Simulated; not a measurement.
C₃H₄BrCl: molecular dynamics (part 1 of 3)

- system: C₃H₄BrCl, SMILES ClC1(Br)CC1
- method: RKS PBE/6-31G*

The geometry comes from this level: PBE0-D4/def2-TZVP.

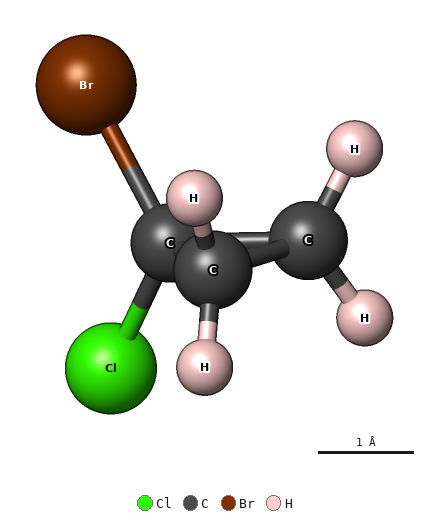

Fig. 1: The input geometry (ball-and-stick view, seen at a tilt). Bond lengths as drawn: Br–C 1.91 Å, C–C 1.49 to 1.51 Å, C–Cl 1.75 Å and C–H 1.08 Å.

**The input**
```yaml
crystal:
  periodic: [false, false, false]
  atoms:
    - {symbol: Cl, position_ang: [0.370617, -1.701100, -1.448402]}
    - {symbol: C, position_ang: [0.507776, -0.545148, -0.146582]}
    - {symbol: Br, position_ang: [2.087342, -0.785268, 0.909053]}
    - {symbol: C, position_ang: [0.019157, 0.838471, -0.375399]}
    - {symbol: C, position_ang: [-0.733147, -0.099674, 0.536913]}
    - {symbol: H, position_ang: [0.582204, 1.646209, 0.073348]}
    - {symbol: H, position_ang: [-0.402138, 1.050361, -1.349722]}
    - {symbol: H, position_ang: [-0.679899, 0.072347, 1.603876]}
    - {symbol: H, position_ang: [-1.663411, -0.522500, 0.179813]}
basis:
  gaussian: {orbitals: "6-31G*"}
hamiltonian: {xc: {name: PBE}}
md: {timestep: 1 fs, n_steps: 50, ensemble: nvt_nose_hoover, temperature: 1000, initial_velocities: maxwell_boltzmann, seed: 988}
```

Run as:
```bash
dft run in.yaml --threads 4 --pin off --events-out ev --progress --plain --max-ram 10444MiB
```

**The program's output**
```
Functional definition: PBE
  name "PBE"
  cite "Perdew, Burke & Ernzerhof, Phys. Rev. Lett. 77, 3865 (1996) doi:10.1103/PhysRevLett.77.3865"
  parent pbe
  parameter kappa = 0.804
  parameter beta = 0.06672455060314922
  exchange = pbe_x(kappa = kappa, mu = beta*pi^2/3)
  correlation = pbe_c(beta = beta)
1250 factors; their error is unknown
mean field evaluation 1: about -85709.4865 eV, gradient 5.1e1 eV
mean field evaluation 2: about -85696.3080 eV, gradient 8.6e1 eV
mean field evaluation 4: about -85715.7421 eV, gradient 6.6e0 eV
mean field evaluation 8: about -85715.7520 eV, gradient 4.4e-1 eV
mean field evaluation 16: about -85715.7524 eV, gradient 3.5e-5 eV
mean field -85715.75243168 eV, -3149.9958016404 hartree, gradient 3.5e-5 eV, S^2 0.000000; 0 other end points of the search recorded, 0 dependent functions left out
the calculation of the forces begins
reference -85715.75245777 eV, -3149.9958025994 hartree; 37, 37 occupied and 70, 70 virtual orbitals, 1250 factors
md step     0: t =     0.00 fs  T =  1000.0 K  F+E_penalty+E_count = -85715.75243168 eV  E_kin = 0.904820 eV  conserved = -85714.84761169 eV  (27 SCF iters)
these checks for a lower state are left out or cut short: starts, cluster_reference, orbital_swaps, neighbouring_geometries, increment
1250 factors; their error is unknown
mean field -85715.74204403 eV, -3149.9954199012 hartree, gradient 2.0e-5 eV, S^2 0.000000; 0 other end points of the search recorded, 0 dependent functions left out
the calculation of the forces begins
reference -85715.74207017 eV, -3149.9954208620 hartree; 37, 37 occupied and 70, 70 virtual orbitals, 1250 factors
md step     1: t =     1.00 fs  T =   990.0 K  F+E_penalty+E_count = -85715.74204403 eV  E_kin = 0.895767 eV  conserved = -85714.84627719 eV  (30 SCF iters)
[... from here on the SCF iterations and repeated set-up lines of each step are left out, up to the last step ...]
md step     2: t =     2.00 fs  T =   939.5 K  F+E_penalty+E_count = -85715.69584119 eV  E_kin = 0.850100 eV  conserved = -85714.84574442 eV  (30 SCF iters)
md step     3: t =     3.00 fs  T =   858.2 K  F+E_penalty+E_count = -85715.62224193 eV  E_kin = 0.776496 eV  conserved = -85714.84576216 eV  (30 SCF iters)
md step     4: t =     4.00 fs  T =   749.1 K  F+E_penalty+E_count = -85715.52276849 eV  E_kin = 0.677839 eV  conserved = -85714.84497797 eV  (31 SCF iters)
md step     5: t =     5.00 fs  T =   626.7 K  F+E_penalty+E_count = -85715.41015968 eV  E_kin = 0.567014 eV  conserved = -85714.84325311 eV  (31 SCF iters)
md step     6: t =     6.00 fs  T =   518.3 K  F+E_penalty+E_count = -85715.31054414 eV  E_kin = 0.468980 eV  conserved = -85714.84175791 eV  (31 SCF iters)
md step     7: t =     7.00 fs  T =   448.1 K  F+E_penalty+E_count = -85715.24660153 eV  E_kin = 0.405423 eV  conserved = -85714.84148835 eV  (31 SCF iters)
md step     8: t =     8.00 fs  T =   420.6 K  F+E_penalty+E_count = -85715.22251618 eV  E_kin = 0.380588 eV  conserved = -85714.84238489 eV  (33 SCF iters)
md step     9: t =     9.00 fs  T =   422.4 K  F+E_penalty+E_count = -85715.22495814 eV  E_kin = 0.382191 eV  conserved = -85714.84341131 eV  (32 SCF iters)
md step    10: t =    10.00 fs  T =   438.1 K  F+E_penalty+E_count = -85715.23896591 eV  E_kin = 0.396378 eV  conserved = -85714.84346772 eV  (33 SCF iters)
md step    11: t =    11.00 fs  T =   466.6 K  F+E_penalty+E_count = -85715.26379859 eV  E_kin = 0.422185 eV  conserved = -85714.84278797 eV  (33 SCF iters)
md step    12: t =    12.00 fs  T =   516.5 K  F+E_penalty+E_count = -85715.30873053 eV  E_kin = 0.467358 eV  conserved = -85714.84291511 eV  (33 SCF iters)
md step    13: t =    13.00 fs  T =   584.3 K  F+E_penalty+E_count = -85715.37109785 eV  E_kin = 0.528680 eV  conserved = -85714.84442069 eV  (31 SCF iters)
md step    14: t =    14.00 fs  T =   646.9 K  F+E_penalty+E_count = -85715.42864912 eV  E_kin = 0.585343 eV  conserved = -85714.84587161 eV  (31 SCF iters)
md step    15: t =    15.00 fs  T =   682.3 K  F+E_penalty+E_count = -85715.46004597 eV  E_kin = 0.617368 eV  conserved = -85714.84589333 eV  (32 SCF iters)
md step    16: t =    16.00 fs  T =   689.7 K  F+E_penalty+E_count = -85715.46497262 eV  E_kin = 0.624020 eV  conserved = -85714.84487997 eV  (31 SCF iters)
md step    17: t =    17.00 fs  T =   684.7 K  F+E_penalty+E_count = -85715.45898324 eV  E_kin = 0.619499 eV  conserved = -85714.84416402 eV  (50 SCF iters)
md step    18: t =    18.00 fs  T =   679.2 K  F+E_penalty+E_count = -85715.45355772 eV  E_kin = 0.614510 eV  conserved = -85714.84451501 eV  (31 SCF iters)
md step    19: t =    19.00 fs  T =   668.4 K  F+E_penalty+E_count = -85715.44398228 eV  E_kin = 0.604740 eV  conserved = -85714.84552723 eV  (30 SCF iters)
md step    20: t =    20.00 fs  T =   637.3 K  F+E_penalty+E_count = -85715.41543037 eV  E_kin = 0.576606 eV  conserved = -85714.84594365 eV  (31 SCF iters)
md step    21: t =    21.00 fs  T =   580.3 K  F+E_penalty+E_count = -85715.36197572 eV  E_kin = 0.525052 eV  conserved = -85714.84486185 eV  (30 SCF iters)
md step    22: t =    22.00 fs  T =   514.0 K  F+E_penalty+E_count = -85715.29947093 eV  E_kin = 0.465078 eV  conserved = -85714.84311062 eV  (32 SCF iters)
md step    23: t =    23.00 fs  T =   464.3 K  F+E_penalty+E_count = -85715.25317104 eV  E_kin = 0.420074 eV  conserved = -85714.84255492 eV  (32 SCF iters)
md step    24: t =    24.00 fs  T =   440.0 K  F+E_penalty+E_count = -85715.23140635 eV  E_kin = 0.398106 eV  conserved = -85714.84348854 eV  (31 SCF iters)
md step    25: t =    25.00 fs  T =   428.7 K  F+E_penalty+E_count = -85715.22128508 eV  E_kin = 0.387903 eV  conserved = -85714.84431790 eV  (32 SCF iters)
md step    26: t =    26.00 fs  T =   418.1 K  F+E_penalty+E_count = -85715.21066723 eV  E_kin = 0.378267 eV  conserved = -85714.84411032 eV  (32 SCF iters)
md step    27: t =    27.00 fs  T =   409.8 K  F+E_penalty+E_count = -85715.20188138 eV  E_kin = 0.370817 eV  conserved = -85714.84357646 eV  (32 SCF iters)
md step    28: t =    28.00 fs  T =   410.8 K  F+E_penalty+E_count = -85715.20207940 eV  E_kin = 0.371739 eV  conserved = -85714.84369354 eV  (31 SCF iters)
md step    29: t =    29.00 fs  T =   418.1 K  F+E_penalty+E_count = -85715.20864160 eV  E_kin = 0.378320 eV  conserved = -85714.84457148 eV  (31 SCF iters)
md step    30: t =    30.00 fs  T =   416.7 K  F+E_penalty+E_count = -85715.20730245 eV  E_kin = 0.377079 eV  conserved = -85714.84542217 eV  (31 SCF iters)
md step    31: t =    31.00 fs  T =   392.6 K  F+E_penalty+E_count = -85715.18429116 eV  E_kin = 0.355201 eV  conserved = -85714.84525372 eV  (31 SCF iters)
md step    32: t =    32.00 fs  T =   347.6 K  F+E_penalty+E_count = -85715.14134653 eV  E_kin = 0.314482 eV  conserved = -85714.84395456 eV  (31 SCF iters)
md step    33: t =    33.00 fs  T =   301.0 K  F+E_penalty+E_count = -85715.09711670 eV  E_kin = 0.272326 eV  conserved = -85714.84273210 eV  (32 SCF iters)
md step    34: t =    34.00 fs  T =   271.1 K  F+E_penalty+E_count = -85715.06938185 eV  E_kin = 0.245315 eV  conserved = -85714.84279864 eV  (33 SCF iters)
md step    35: t =    35.00 fs  T =   258.2 K  F+E_penalty+E_count = -85715.05777516 eV  E_kin = 0.233660 eV  conserved = -85714.84361565 eV  (33 SCF iters)
md step    36: t =    36.00 fs  T =   251.7 K  F+E_penalty+E_count = -85715.05119214 eV  E_kin = 0.227779 eV  conserved = -85714.84368997 eV  (32 SCF iters)
md step    37: t =    37.00 fs  T =   250.9 K  F+E_penalty+E_count = -85715.04873671 eV  E_kin = 0.227004 eV  conserved = -85714.84281220 eV  (31 SCF iters)
md step    38: t =    38.00 fs  T =   268.7 K  F+E_penalty+E_count = -85715.06328840 eV  E_kin = 0.243149 eV  conserved = -85714.84208674 eV  (31 SCF iters)
md step    39: t =    39.00 fs  T =   316.2 K  F+E_penalty+E_count = -85715.10562665 eV  E_kin = 0.286147 eV  conserved = -85714.84244565 eV  (31 SCF iters)
md step    40: t =    40.00 fs  T =   387.5 K  F+E_penalty+E_count = -85715.17020895 eV  E_kin = 0.350650 eV  conserved = -85714.84379783 eV  (32 SCF iters)
md step    41: t =    41.00 fs  T =   461.1 K  F+E_penalty+E_count = -85715.23651853 eV  E_kin = 0.417224 eV  conserved = -85714.84512165 eV  (32 SCF iters)
md step    42: t =    42.00 fs  T =   516.1 K  F+E_penalty+E_count = -85715.28465581 eV  E_kin = 0.466987 eV  conserved = -85714.84537725 eV  (33 SCF iters)
md step    43: t =    43.00 fs  T =   547.8 K  F+E_penalty+E_count = -85715.31059410 eV  E_kin = 0.495645 eV  conserved = -85714.84475969 eV  (32 SCF iters)
md step    44: t =    44.00 fs  T =   564.2 K  F+E_penalty+E_count = -85715.32302705 eV  E_kin = 0.510479 eV  conserved = -85714.84460815 eV  (32 SCF iters)
md step    45: t =    45.00 fs  T =   567.3 K  F+E_penalty+E_count = -85715.32436698 eV  E_kin = 0.513320 eV  conserved = -85714.84544943 eV  (32 SCF iters)
md step    46: t =    46.00 fs  T =   546.6 K  F+E_penalty+E_count = -85715.30378370 eV  E_kin = 0.494602 eV  conserved = -85714.84594149 eV  (31 SCF iters)
md step    47: t =    47.00 fs  T =   497.6 K  F+E_penalty+E_count = -85715.25607195 eV  E_kin = 0.450282 eV  conserved = -85714.84480912 eV  (31 SCF iters)
md step    48: t =    48.00 fs  T =   439.7 K  F+E_penalty+E_count = -85715.19949479 eV  E_kin = 0.397862 eV  conserved = -85714.84273052 eV  (31 SCF iters)
md step    49: t =    49.00 fs  T =   406.4 K  F+E_penalty+E_count = -85715.16606886 eV  E_kin = 0.367675 eV  conserved = -85714.84141725 eV  (51 SCF iters)
these checks for a lower state are left out or cut short: starts, cluster_reference, orbital_swaps, neighbouring_geometries, increment
1250 factors; their error is unknown
mean field evaluation 416: about -85715.1757 eV, gradient 4.4e-1 eV
mean field -85715.17604022 eV, -3149.9746196450 hartree, gradient 1.9e-5 eV, S^2 0.000000; 0 other end points of the search recorded, 0 dependent functions left out
the calculation of the forces begins
reference -85715.17606665 eV, -3149.9746206163 hartree; 37, 37 occupied and 70, 70 virtual orbitals, 1250 factors
1250 factors; their error is unknown
mean field -85715.17604022 eV, -3149.9746196450 hartree, gradient 1.9e-5 eV, S^2 0.000000; 1 other end points of the search recorded, 0 dependent functions left out
the calculation of the forces begins
reference -85715.17606665 eV, -3149.9746206163 hartree; 37, 37 occupied and 70, 70 virtual orbitals, 1250 factors
md step    50: t =    50.00 fs  T =   419.0 K  F+E_penalty+E_count = -85715.17604022 eV  E_kin = 0.379146 eV  conserved = -85714.84184594 eV  (49 SCF iters)
```

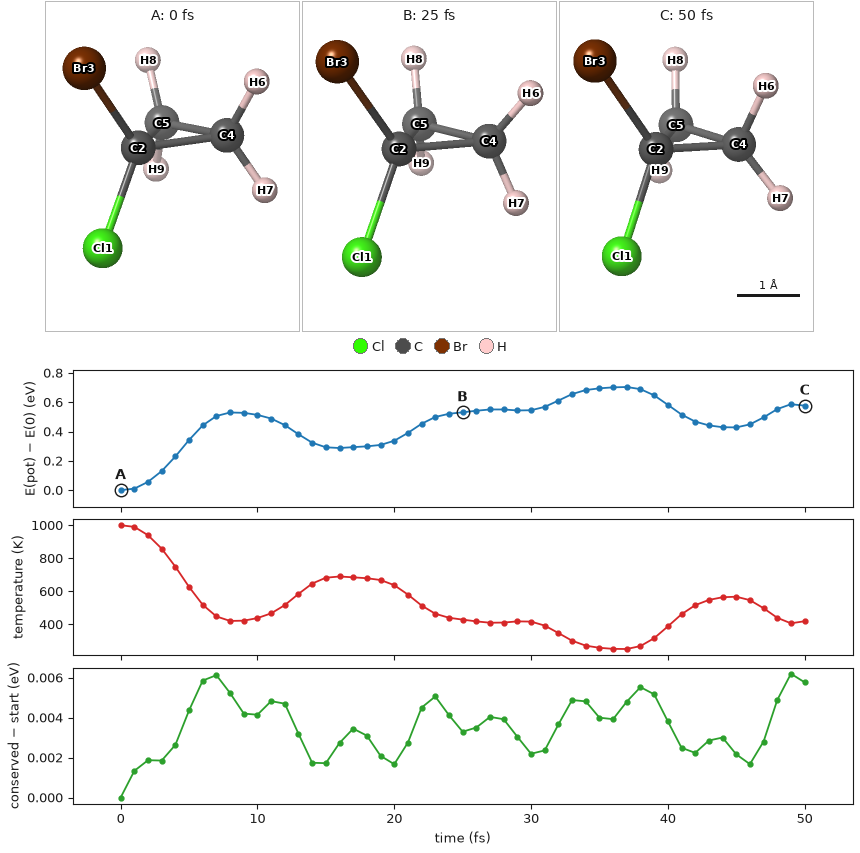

Fig. 2: Frames of the molecular dynamics (ball-and-stick, seen at a tilt) above the curves, on which the letters mark them. The trajectory kept here has 51 frames over 50 fs. The temperature starts at 1000 K, ranges from 251 to 1000 K and averages 404 K over the second half. The potential energy ends 0.576 eV above its first value. The conserved quantity stays within 0.0062 eV. After an unweighted best fit of the last frame on the first, the root-mean-square displacement is 0.13 Å.

```
Total energy: -85715.17606665 eV, -3149.9746206163 hartree
Atom 0 at     0.232048    -1.689532    -1.571360 Å, force     0.573555     0.033415     0.779154 eV/Å
Atom 1 at     0.481642    -0.499509    -0.207425 Å, force     1.929570    -4.172033     0.448411 eV/Å
Atom 2 at     2.173317    -0.779045     1.001361 Å, force    -1.077385     0.222473    -1.191651 eV/Å
Atom 3 at    -0.080302     0.740938    -0.494302 Å, force     0.844051     5.172274    -0.813885 eV/Å
Atom 4 at    -0.754748    -0.114266     0.485780 Å, force    -2.031825    -1.012261     1.333006 eV/Å
Atom 5 at     0.501172     1.541891     0.039281 Å, force    -0.670454    -0.035542    -0.759820 eV/Å
Atom 6 at    -0.455749     1.009996    -1.491593 Å, force     0.086345    -0.077193     0.171824 eV/Å
Atom 7 at    -0.739696     0.279352     1.516015 Å, force     0.045388    -0.483328    -0.177385 eV/Å
Atom 8 at    -1.656994    -0.692728     0.201757 Å, force     0.300757     0.352196     0.210346 eV/Å
Dipole moment:    -0.390641     0.382060     0.043748 e Å
```

**Trajectory as extended XYZ (Å, eV, eV/Å), 51 frames, from step=0 to step=50**
```
9
Properties=species:S:1:pos:R:3:forces:R:3 step=0 time_fs=0.0 energy=-85715.75243 temperature=1000.0
Cl    0.3706   -1.7011   -1.4484   -0.0635  -0.5174  -0.5844
C     0.5078   -0.5451   -0.1466    0.1064  -0.0754   0.0102
Br    2.0873   -0.7853    0.9091    0.5899  -0.0818   0.4024
C     0.0192    0.8385   -0.3754   -0.0148   0.3071  -0.1072
C    -0.7331   -0.0997    0.5369   -0.2624  -0.0016   0.1928
H     0.5822    1.6462    0.0733    0.1938   0.3311   0.1341
H    -0.4021    1.0504   -1.3497   -0.1496   0.1302  -0.3601
H    -0.6799    0.0723    1.6039   -0.0268   0.0559   0.4016
H    -1.6634   -0.5225    0.1798   -0.3729  -0.1482  -0.0893
9
Properties=species:S:1:pos:R:3:forces:R:3 step=1 time_fs=1.0 energy=-85715.74204 temperature=990.0
Cl    0.3668   -1.7001   -1.4519   -0.0693  -0.6497  -0.6968
C     0.5120   -0.5507   -0.1622   -0.4015   0.4566   0.5244
Br    2.0912   -0.7857    0.9132    0.4783  -0.0555   0.2624
C     0.0132    0.8390   -0.3859   -0.2816  -0.2026   0.0064
C    -0.7456   -0.0935    0.5432    0.4966  -0.1466  -0.1272
H     0.5790    1.6328    0.0588    0.4071   0.6078   0.3967
H    -0.4021    1.0940   -1.3523   -0.2069  -0.0509  -0.4028
H    -0.6864    0.0692    1.6134    0.0748   0.1176   0.3172
H    -1.6607   -0.5652    0.2200   -0.4975  -0.0768  -0.2803
9
Properties=species:S:1:pos:R:3:forces:R:3 step=2 time_fs=2.0 energy=-85715.69584 temperature=939.5
Cl    0.3630   -1.6994   -1.4556   -0.0746  -0.7878  -0.8110
C     0.5160   -0.5558   -0.1774   -0.8025   0.9437   0.9819
Br    2.0952   -0.7861    0.9173    0.3694  -0.0319   0.1254
C     0.0071    0.8394   -0.3964   -0.4542  -0.4281   0.0622
C    -0.7577   -0.0874    0.5494    0.8944  -0.3695  -0.3592
H     0.5797    1.6251    0.0481    0.4620   0.6591   0.5257
H    -0.4041    1.1373   -1.3588   -0.1842  -0.2597  -0.2743
H    -0.6922    0.0671    1.6259    0.1575   0.1612   0.1186
H    -1.6627   -0.6087    0.2576   -0.3678   0.1130  -0.3692
9
Properties=species:S:1:pos:R:3:forces:R:3 step=3 time_fs=3.0 energy=-85715.62224 temperature=858.2
Cl    0.3592   -1.6988   -1.4596   -0.0787  -0.9204  -0.9167
C     0.5193   -0.5602   -0.1918   -1.1007   1.3626   1.3760
Br    2.0992   -0.7865    0.9215    0.2618  -0.0102  -0.0076
C     0.0006    0.8394   -0.4068   -0.4569  -0.3259   0.1565
C    -0.7691   -0.0816    0.5554    1.0222  -0.6690  -0.5216
H     0.5848    1.6238    0.0424    0.3163   0.4493   0.4828
H    -0.4079    1.1780   -1.3678   -0.1104  -0.4833  -0.0435
H    -0.6965    0.0666    1.6395    0.2159   0.1919  -0.1327
H    -1.6682   -0.6511    0.2916   -0.0692   0.4050  -0.3932
9
Properties=species:S:1:pos:R:3:forces:R:3 step=4 time_fs=4.0 energy=-85715.52277 temperature=749.1
Cl    0.3553   -1.6985   -1.4637   -0.0812  -1.0353  -1.0033
C     0.5217   -0.5635   -0.2051   -1.3112   1.6996   1.7029
Br    2.1032   -0.7869    0.9257    0.1545   0.0104  -0.1354
C    -0.0063    0.8392   -0.4171   -0.3104  -0.0233   0.3383
C    -0.7797   -0.0763    0.5609    1.0444  -0.9755  -0.6440
H     0.5929    1.6268    0.0413    0.0330   0.0809   0.3147
H    -0.4127    1.2141   -1.3773   -0.0278  -0.6903   0.1906
H    -0.6987    0.0680    1.6519    0.2512   0.2151  -0.3626
H    -1.6744   -0.6897    0.3218    0.2476   0.7184  -0.4014
```

Timing: the run behind this (9 atoms in its input) took 62 s of wall time on 4 threads of Arm Neoverse V1. The host was shared, and the program was a development build.
